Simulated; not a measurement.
**EuO: convergence and level of theory in optics**

Aim: to see which settings the spectrum of EuO depends on, and what each costs.

Method: DFT, PBE+U, plane-wave PAW, default files, scalar-relativistic, independent-particle optical response without local fields.

**1. The structure**

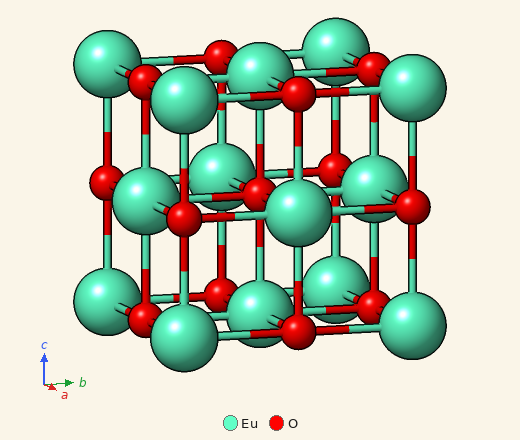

Start, viewed slightly off an axis; europium green, oxygen red. This picture shows the conventional cell, with its axes. Some periodic images of atoms are drawn too.

**2. Spectrum**

The spectrum is a sum over vertical transitions between filled and empty bands at the fixed density, so many empty bands are needed.

File input.yaml:

```yaml
crystal:
  lattice:
    - [0.0, 2.57195, 2.57195]
    - [2.57195, 0.0, 2.57195]
    - [2.57195, 2.57195, 0.0]
  atoms:
    - { symbol: Eu, position: [0.0, 0.0, 0.0], spin: 7.0 }
    - { symbol: O, position: [0.5, 0.5, 0.5] }
magnetization:
  spin_polarized: true
kpoints:
  mp_grid: { grid: [8, 8, 8] }
scf:
  occupations: { method: gaussian, width: 0.02 }
hamiltonian:
  xc: pbe
  pseudopotentials: { kind: paw }
  hubbard: [{ species: Eu, l: f, u_eff: 6 }]
output:
  optics:
    e_range: [0, 20]
    de: 0.05
    sigma: 0.1
    nscf_kmesh: { grid: [10, 10, 10] }
    bands: { spectra_wanted_up_to: 20 }
```

Run with:

```bash
$ dft run input.yaml --threads 4 --pin off --max-ram 8192MiB --backend cpu --events-out ev --progress --plain --runs-dir out
```

Numbers of over 12 decimals in the logs are rounded to 6 here.

The program printed:

```text
[...]
Crystal: 2 atoms, lattice volume = 34.027 Å³
Basis set: ecut = 420 eV, 645 PW (Γ)
Bands: 22, of which v1, the nominal top of the filled ones, is band 12 counted from 1 (11 counted from 0)
[...]
Space group: Fm-3m (ITA 225), of the structure as read, at distance tolerance 3.2e-5 Å
[...]
k-points: 29 of 512
[...]
preconditioner: auto → none  [insulator: Δε(μ)=0.224 eV  Ē_g=16.793 eV  σ=0.020 eV  W_gap=1.00  n_scr=14 (ndim 8)  ℏωp=29.2 eV  f_vac=0.000  D(μ)=0.00/eV (n_scr^D=0)  ε∞_Penn≈4.0]
[...]
preconditioner: auto → none  [insulator: Δε(μ)=0.319 eV  Ē_g=16.007 eV  σ=0.020 eV  W_gap=1.00  n_scr=14 (ndim 8)  ℏωp=29.2 eV  f_vac=0.000  D(μ)=0.00/eV (n_scr^D=0)  ε∞_Penn≈4.3]
[...]
SCF 1 converged in 9 iterations: F = -9336.555381 eV  dr2 = 2.21e-13
[...]
SCF converged after 17 iterations (8 of them in the search for the orbital order of the open f shells)
Magnetization: 7.0000 μB (15.0000 up, 8.0000 down)
[...]
Free energy (F): -9336.555381 eV
[...]
Fermi energy:    12.822542 eV
[...]
(head of the table of spectra)
# eps_inf(xx yy zz) = 7.712052 7.712052 7.712052
# eps_inf_bands = all
# eps_inf_summed_bands(xx yy zz) = 7.630285 7.630285 7.630285
# eps_inf_completed(xx yy zz) = 7.712052 7.712052 7.712052
# k_sum = mesh_cells
# eps2_relative_error = 0.0008
# eps_inf_relative_error = 0.0038
# f_sum_n_eff(xx yy zz) = 14.242574 14.242574 14.242574 of n_electrons = 23.000000
# f_sum_n_eff_momentum_only(xx yy zz) = 17.027082 17.027082 17.027082
# n_bands = 35
# n_bands_set_by = photon_energy
# valid_up_to_ev = 30.417592
# evaluated_top_ev = 75.500000
# all_electron_strengths = true
# band_completion = completed
# lanczos_steps = 7
# wanted_up_to_ev = 20.000000
# change_inside_cells = 0.0003 (estimated)
```

Elapsed: 16 s, on 4 threads of Arm Neoverse V2, shared host; peak memory 0.92 GiB.

This step gave:

* magnetization: 7 μB
* absolute magnetization: 7.195 μB
* site moments: 6.754, -0.08419 μB
* electronic dielectric constant ε∞, mean over x, y and z (by symmetry where fewer were run): 7.712
* absorption onset, first axis (α over 10⁴ cm⁻¹, or the direct gap if that lies higher): 0.5239 eV
* main peak of Im epsilon, first axis: 9.543 eV
* centre of weight of the strongest loss peak in the window: 13.16 eV
* photocurrent from vertical transitions in a film 500 nm thick on a perfect mirror (two passes), AM1.5G, no front reflection, all carriers collected: 65.05 mA/cm²
* least direct gap on the mesh: 0.5216 eV
* bands summed: 35
* spectra valid up to: 30.42 eV
* program's estimate of the k-sum error in Im epsilon: 0.08 %
* electrons in the f-sum: 14.24

The Im ε, any direction has structure finer than the step of the table below, so its rows give means over 1 eV, whole bins alone (the curve runs from 0 to 20 eV). Peaks (eV: height): 0.8: 3.19, 7.7: 4.70, 9.6: 5.26, 13.1: 1.74, 14.2: 1.61, 19.2: 1.85.

The Im ε, any direction by photon energy; means over each step:

```tsv
photon energy (eV)	Im ε, any direction
1	2.81
2	2.42
3	2.14
4	2.44
5	2.79
6	3.15
7	4.24
8	4.17
9	4.45
10	4.02
11	2.38
12	1.42
13	1.24
14	1.11
15	0.858
16	0.560
17	0.503
18	1.20
19	1.76
```

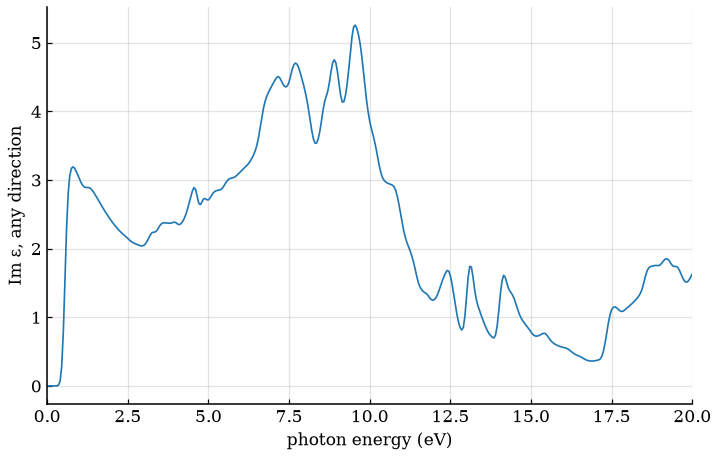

Im ε, any direction against photon energy.

**3. Functional LDA**

Another local or semilocal functional on the same cell shows how much of the result is the choice of functional.

This step: DFT, LDA+U, plane-wave PAW, default files, scalar-relativistic, independent-particle optical response without local fields.

input.yaml: that of step 2 with these lines changed.

```diff
@@ -15,3 +15,3 @@
 hamiltonian:
-  xc: pbe
+  xc: lda
   pseudopotentials: { kind: paw }
```

The program printed:

```text
[...]
Crystal: 2 atoms, lattice volume = 34.027 Å³
Basis set: ecut = 420 eV, 645 PW (Γ)
Bands: 22, of which v1, the nominal top of the filled ones, is band 12 counted from 1 (11 counted from 0)
[...]
k-points: 29 of 512
[...]
SCF 1 converged in 9 iterations: F = -9123.731726 eV  dr2 = 1.65e-13
[...]
SCF converged after 17 iterations (8 of them in the search for the orbital order of the open f shells)
Magnetization: 7.0000 μB (15.0000 up, 8.0000 down)
[...]
Free energy (F): -9123.731726 eV
[...]
Fermi energy:    12.394468 eV
[...]
(head of the table of spectra)
# eps_inf(xx yy zz) = 8.664415 8.664415 8.664415
# eps_inf_bands = all
# eps_inf_summed_bands(xx yy zz) = 8.582606 8.582606 8.582606
# eps_inf_completed(xx yy zz) = 8.664415 8.664415 8.664415
# k_sum = mesh_cells
# eps2_relative_error = 0.0010
# eps_inf_relative_error = 0.0038
# f_sum_n_eff(xx yy zz) = 14.248069 14.248069 14.248069 of n_electrons = 23.000000
# f_sum_n_eff_momentum_only(xx yy zz) = 17.050011 17.050011 17.050011
# n_bands = 35
# n_bands_set_by = photon_energy
# valid_up_to_ev = 30.185138
# evaluated_top_ev = 75.200000
# all_electron_strengths = true
# band_completion = completed
# lanczos_steps = 7
# wanted_up_to_ev = 20.000000
# change_inside_cells = 0.0003 (estimated)
```

It took 16 s on 4 threads; peak memory 0.93 GiB; 60 s of CPU time.

Numbers from this step:

| Quantity | Value |
| --- | --- |
| absolute magnetization | 7.179 μB |
| site moments | 6.744, -0.07431 μB |
| electronic dielectric constant ε∞, mean over x, y and z (by symmetry where fewer were run) | 8.664 |
| absorption onset, first axis (α over 10⁴ cm⁻¹, or the direct gap if that lies higher) | 0.4191 eV |
| main peak of Im epsilon, first axis | 9.439 eV |
| centre of weight of the strongest loss peak in the window | 13.30 eV |
| photocurrent from vertical transitions in a film 500 nm thick on a perfect mirror (two passes), AM1.5G, no front reflection, all carriers collected | 66.52 mA/cm² |
| least direct gap on the mesh | 0.4134 eV |
| spectra valid up to | 30.19 eV |
| program's estimate of the k-sum error in Im epsilon | 0.1 % |
| electrons in the f-sum | 14.25 |

The Im ε has structure finer than the step of the table below, so its rows give means over 1 eV, whole bins alone (the curve runs from 0 to 20 eV). Peaks (eV: height): base run 0.8: 3.19, 7.7: 4.70, 9.6: 5.26, 13.1: 1.74, 14.2: 1.61, 19.2: 1.85; functional LDA 0.7: 3.77, 7.5: 4.62, 9.4: 5.43, 12.9: 1.79, 13.9: 1.56.

The runs together. The Im ε by photon energy; means over each step:

```tsv
photon energy (eV)	base run	functional LDA
1	2.81	3.33
2	2.42	2.51
3	2.14	2.29
4	2.44	2.62
5	2.79	2.91
6	3.15	3.30
7	4.24	4.41
8	4.17	4.11
9	4.45	4.61
10	4.02	3.92
11	2.38	2.36
12	1.42	1.53
13	1.24	1.26
14	1.11	1.24
15	0.858	0.811
16	0.560	0.508
17	0.503	0.646
18	1.20	1.38
19	1.76	1.70
```

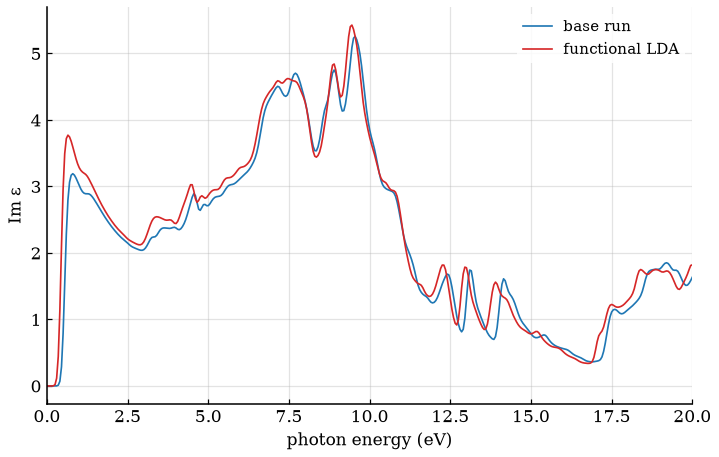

Im ε, plotted against photon energy.

ε∞ goes from 7.71 to 8.66, the least direct gap goes from 0.522 to 0.413 eV, the onset goes from 0.524 to 0.419 eV and the main peak goes from 9.54 to 9.44 eV, at about the same cost.

**4. Functional PBEsol**

The cell stays as it is, so only the potential changes with the functional.

This step: DFT, PBEsol+U, plane-wave PAW, default files, scalar-relativistic, independent-particle optical response without local fields.

input.yaml: that of step 3 with these lines changed.

```diff
@@ -15,3 +15,3 @@
 hamiltonian:
-  xc: lda
+  xc: pbesol
   pseudopotentials: { kind: paw }
```

The program printed:

```text
[...]
Crystal: 2 atoms, lattice volume = 34.027 Å³
Basis set: ecut = 420 eV, 645 PW (Γ)
Bands: 22, of which v1, the nominal top of the filled ones, is band 12 counted from 1 (11 counted from 0)
[...]
k-points: 29 of 512
[...]
SCF 1 converged in 9 iterations: F = -9227.986715 eV  dr2 = 4.52e-13
[...]
SCF converged after 17 iterations (8 of them in the search for the orbital order of the open f shells)
Magnetization: 7.0000 μB (15.0000 up, 8.0000 down)
[...]
Free energy (F): -9227.986715 eV
[...]
Fermi energy:    12.605157 eV
[...]
(head of the table of spectra)
# eps_inf(xx yy zz) = 8.787224 8.787224 8.787224
# eps_inf_bands = all
# eps_inf_summed_bands(xx yy zz) = 8.709096 8.709096 8.709096
# eps_inf_completed(xx yy zz) = 8.787224 8.787224 8.787224
# k_sum = mesh_cells
# eps2_relative_error = 0.0009
# eps_inf_relative_error = 0.0039
# f_sum_n_eff(xx yy zz) = 14.397550 14.397550 14.397550 of n_electrons = 23.000000
# f_sum_n_eff_momentum_only(xx yy zz) = 17.162562 17.162562 17.162562
# n_bands = 36
# n_bands_set_by = photon_energy
# valid_up_to_ev = 30.936593
# evaluated_top_ev = 76.050000
# all_electron_strengths = true
# band_completion = completed
# lanczos_steps = 6
# wanted_up_to_ev = 20.000000
# change_inside_cells = 0.0003 (estimated)
```

The job ended after 16 s (4 threads; peak memory 0.93 GiB; 60 s of CPU time).

Read-outs, printed or worked out from the files:

| Property | Result |
| --- | --- |
| absolute magnetization | 7.206 μB |
| site moments | 6.748, -0.08879 μB |
| electronic dielectric constant ε∞, mean over x, y and z (by symmetry where fewer were run) | 8.787 |
| absorption onset, first axis (α over 10⁴ cm⁻¹, or the direct gap if that lies higher) | 0.4077 eV |
| main peak of Im epsilon, first axis | 9.510 eV |
| centre of weight of the strongest loss peak in the window | 13.29 eV |
| photocurrent from vertical transitions in a film 500 nm thick on a perfect mirror (two passes), AM1.5G, no front reflection, all carriers collected | 66.62 mA/cm² |
| least direct gap on the mesh | 0.4007 eV |
| bands summed | 36 |
| spectra valid up to | 30.94 eV |
| program's estimate of the k-sum error in Im epsilon | 0.09 % |
| electrons in the f-sum | 14.40 |

The Im ε has structure finer than the step of the table below, so its rows give means over 1 eV, whole bins alone (the curve runs from 0 to 20 eV). Peaks (eV: height): base run 0.8: 3.19, 7.7: 4.70, 9.6: 5.26, 13.1: 1.74, 14.2: 1.61, 19.2: 1.85; functional PBEsol 0.7: 3.86, 7.7: 4.71, 9.5: 5.29, 13.0: 1.79, 14.1: 1.62, 19.1: 1.86.

The runs together. Im ε against photon energy; means over each step:

```tsv
photon energy (eV)	base run	functional PBEsol
1	2.81	3.41
2	2.42	2.55
3	2.14	2.27
4	2.44	2.58
5	2.79	2.88
6	3.15	3.24
7	4.24	4.36
8	4.17	4.14
9	4.45	4.48
10	4.02	3.96
11	2.38	2.40
12	1.42	1.47
13	1.24	1.31
14	1.11	1.18
15	0.858	0.835
16	0.560	0.543
17	0.503	0.601
18	1.20	1.27
19	1.76	1.77
```

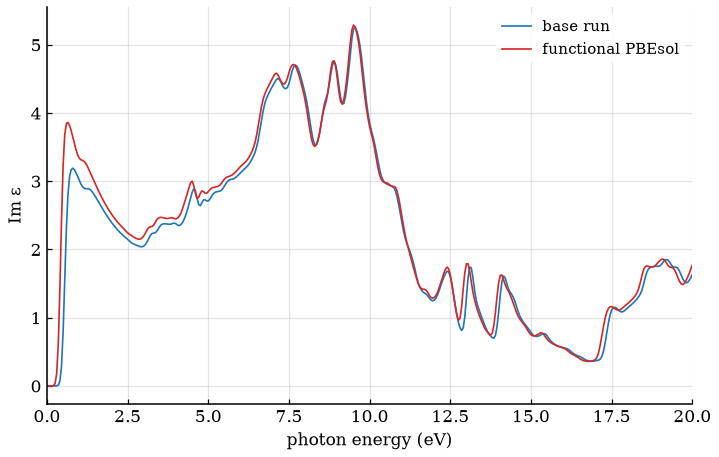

Im ε against photon energy.

ε∞ goes from 7.71 to 8.79, the least direct gap goes from 0.522 to 0.401 eV, the onset goes from 0.524 to 0.408 eV and the main peak goes from 9.54 to 9.51 eV, at about the same cost.

**5. Spin-orbit coupling**

Does spin-orbit coupling matter here? It needs spinor wave functions, so it costs several times more.

This step: DFT, PBE+U, plane-wave PAW, default files, with spin-orbit coupling, independent-particle optical response without local fields.

input.yaml, the sections that differ from step 4:

```yaml
crystal:
  lattice:
    - [0.0, 2.57195, 2.57195]
    - [2.57195, 0.0, 2.57195]
    - [2.57195, 2.57195, 0.0]
  atoms:
    - { symbol: Eu, position: [0.0, 0.0, 0.0], spin: 7.0, spin_axis: [0.0, 0.0, 1.0] }
    - { symbol: O, position: [0.5, 0.5, 0.5] }
magnetization:
  noncollinear: true
  spin_orbit: true
hamiltonian:
  xc: pbe
  pseudopotentials: { kind: paw_fr }
  hubbard: [{ species: Eu, l: f, u_eff: 6 }]
# kpoints, scf, output: as in step 4
```

The program printed:

```text
Warning: scf.convergence.dr2_threshold = 1e-7 eV is looser than 1e-11 eV, the default for `output.optics` on PAW and all-electron files: empty levels that such a close leaves unsettled move lines of the spectra; set scf.convergence.dr2_threshold to the tightest value that every SCF of the run reaches
[...]
Crystal: 2 atoms, lattice volume = 34.027 Å³
Basis set: ecut = 420 eV, 645 PW (Γ)
Bands: 32, of which v1, the nominal top of the filled ones, is band 23 counted from 1 (22 counted from 0)
[...]
k-points: 59 of 512 (time reversal used)
[...]
SCF converged after 14 iterations
Magnetization: |M| = 6.9585 μB,  M = (+0.0000, -0.0000, +6.9585) μB
[...]
Free energy (F): -9345.793194 eV
[...]
Fermi energy:    12.908463 eV
[...]
Bands: 38, of which v1, the nominal top of the filled ones, is band 23 counted from 1 (22 counted from 0)
[...]
SCF 2 converged in 2 iterations: F = -9345.793194 eV  dr2 = 4.25e-10
[...]
SCF converged after 16 iterations (14 of them on 32 bands)
Magnetization: |M| = 6.9585 μB,  M = (-0.0000, +0.0000, +6.9585) μB
[...]
Free energy (F): -9345.793194 eV
[...]
Fermi energy:    12.908434 eV
[...]
(head of the table of spectra)
# eps_inf(xx yy zz) = 8.802128 8.802128 8.175184
# eps_inf_bands = all
# eps_inf_summed_bands(xx yy zz) = 8.702425 8.702425 8.075518
# eps_inf_completed(xx yy zz) = 8.802128 8.802128 8.175184
# k_sum = mesh_cells
# eps2_relative_error = 0.0011
# eps_inf_relative_error = 0.0041
# f_sum_n_eff(xx yy zz) = 13.682413 13.682413 13.682155 of n_electrons = 23.000000
# f_sum_n_eff_momentum_only(xx yy zz) = 16.560225 16.560225 16.552108
# n_bands = 62
# n_bands_set_by = photon_energy
# valid_up_to_ev = 27.101824
# evaluated_top_ev = 70.250000
# all_electron_strengths = true
# band_completion = completed
# lanczos_steps = 8
# wanted_up_to_ev = 20.000000
# change_inside_cells = 0.0004 (estimated)
```

Run time: 5.2 min. Hardware: 4 threads; peak memory 2.4 GiB; 21 min of CPU time.

This step gave:

```
magnetization                                                                                                                                       : 6.958 μB
absolute magnetization                                                                                                                              : 7.153 μB
electronic dielectric constant ε∞, mean over x, y and z (by symmetry where fewer were run)                                                          : 8.593
absorption onset, first axis (α over 10⁴ cm⁻¹, or the direct gap if that lies higher)                                                               : 0.3685 eV
main peak of Im epsilon, first axis                                                                                                                 : 9.523 eV
centre of weight of the strongest loss peak in the window                                                                                           : 13.15 eV
photocurrent from vertical transitions in a film 500 nm thick on a perfect mirror (two passes), AM1.5G, no front reflection, all carriers collected : 67.58 mA/cm²
least direct gap on the mesh                                                                                                                        : 0.2238 eV
bands summed                                                                                                                                        : 62
spectra valid up to                                                                                                                                 : 27.10 eV
program's estimate of the k-sum error in Im epsilon                                                                                                 : 0.11 %
electrons in the f-sum                                                                                                                              : 13.68
```

The gap is nearly closed at this step, so fixed occupations are doubtful.

ε∞ goes from 7.71 to 8.59, the least direct gap goes from 0.522 to 0.224 eV, the onset goes from 0.524 to 0.369 eV and the main peak goes from 9.54 to 9.52 eV, at 19 times the base run's time.

**6. No Hubbard U**

A Hubbard U on the d or f shell pushes filled and empty states of that shell apart.

This step: DFT, PBE, plane-wave PAW, default files, scalar-relativistic, independent-particle optical response without local fields.

input.yaml, the sections that differ from step 5:

```yaml
crystal:
  lattice:
    - [0.0, 2.57195, 2.57195]
    - [2.57195, 0.0, 2.57195]
    - [2.57195, 2.57195, 0.0]
  atoms:
    - { symbol: Eu, position: [0.0, 0.0, 0.0], spin: 7.0 }
    - { symbol: O, position: [0.5, 0.5, 0.5] }
magnetization:
  spin_polarized: true
hamiltonian:
  xc: pbe
  pseudopotentials: { kind: paw }
# kpoints, scf, output: as in step 5
```

The program printed:

```text
[...]
Crystal: 2 atoms, lattice volume = 34.027 Å³
Basis set: ecut = 420 eV, 645 PW (Γ)
Bands: 19, of which v1, the nominal top of the filled ones, is band 12 counted from 1 (11 counted from 0)
[...]
k-points: 29 of 512
[...]
SCF 1 converged in 16 iterations: F = -9337.008788 eV  dr2 = 1.46e-13
[...]
SCF converged after 16 iterations
Magnetization: 6.9883 μB (14.9941 up, 8.0059 down)
[...]
Free energy (F): -9337.008788 eV
[...]
Fermi energy:    14.056299 eV
[...]
(head of the table of spectra)
# intraband_term = drude
# n_periodic_directions = 3
# eps1_interband_at_0(xx yy zz xy xz yz) = 107.603243 107.603243 107.603243 -0.000000 0.000000 0.000000
# eps1_interband_at_0_completed(xx yy zz) = 107.679248 107.679248 107.679248
# k_sum = mesh_cells
# eps2_relative_error = 0.0003
# drude_weight_relative_error = 0.0091
# eps1_interband_at_0_relative_error = 0.0109
# f_sum_interband_n_eff(xx yy zz) = 14.270808 14.270808 14.270808
# f_sum_interband_n_eff_momentum_only(xx yy zz) = 18.178380 18.178380 18.178380
# fermi_ev = 14.056413
# fermi_mp_grid = 10 10 10
# fermi_mp_shift = 0 0 0
# occupation_method = gaussian
# smearing_width_ev = 2e-2
# drude_damping_ev = 0e0
# drude_plasma_energy_squared_ev2(xx yy zz xy xz yz) = 1.173492 1.173492 1.173492 -0.000000 0.000000 0.000000
# drude_plasma_energy_ev(xx yy zz) = 1.083278 1.083278 1.083278
# f_sum_intraband_n_eff(xx yy zz) = 0.028959 0.028959 0.028959
# f_sum_n_eff(xx yy zz) = 14.299767 14.299767 14.299767 of n_electrons = 23.000000
```

Wall time 53 s (4 threads); peak memory 1.1 GiB.

Read-outs, printed or worked out from the files:

```
magnetization                                                : 6.988 μB
absolute magnetization                                       : 7.182 μB
site moments                                                 : 6.625, -0.07993 μB
main peak of the optical conductivity above 1 eV, first axis : 9.637 eV
centre of weight of the strongest loss peak in the window    : 13.09 eV
Drude plasma energy, first axis                              : 1.083 eV
bands summed                                                 : 36
spectra valid up to                                          : 28.91 eV
program's estimate of the k-sum error in Im epsilon          : 0.03 %
electrons in the f-sum                                       : 14.30
```

(Continued in part 2 of 2.)

[Logs are printed without paths, hosts, clocks, repeated set-up lines and the standing remarks that a program may print on its own settings, such as how far it seeks lower states.]

[Hosts, paths, dates, database ids (printed as entryN), source tags and the programs' standing remarks are cut or masked in the printed files.]
